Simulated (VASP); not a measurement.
# The band structure of VSe₂ by spin

VSe₂, trigonal, space group P3̄m1 (No. 164), a = 3.515 Å and c = 6.515 Å. Calculated in VASP with the PBEsol functional (10 × 10 × 5 k-points). The cell of 3 atoms carries a moment of 0.98 μB. Zero is the Fermi level, the same for both spins.

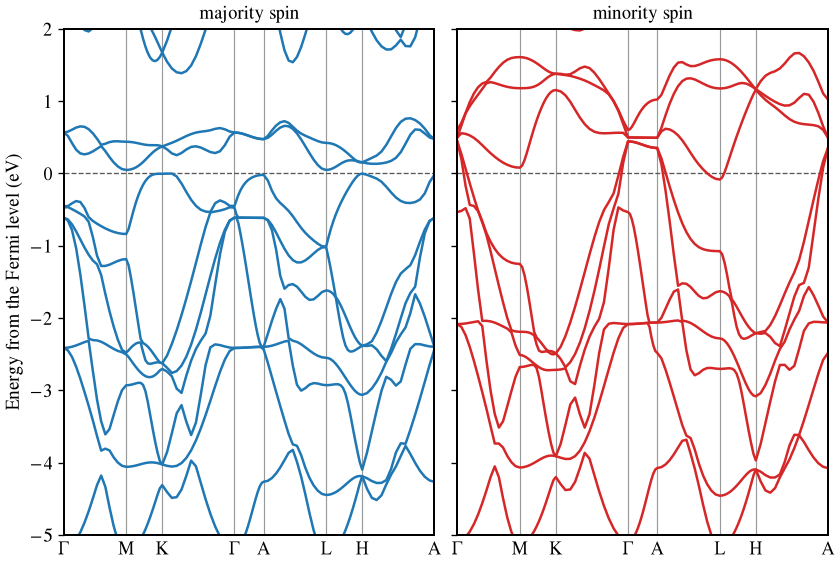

The majority spin has a gap of 0.05 eV at the Fermi level on these lines, from 0.00 to 0.05 eV. Three minority bands cross the Fermi level. The bands are those of this one magnetic state; whether another order of the moments lies lower isn't tested here. Spin–orbit coupling isn't included.

Measured cost: 40 s on 4 MPI ranks of Intel Xeon 6975P-C (Granite Rapids), shared host (VASP, SCF and bands, PBEsol, spin-polarised, VSe2, 3 atoms, k-mesh 10×10×5, cutoff 400 eV).
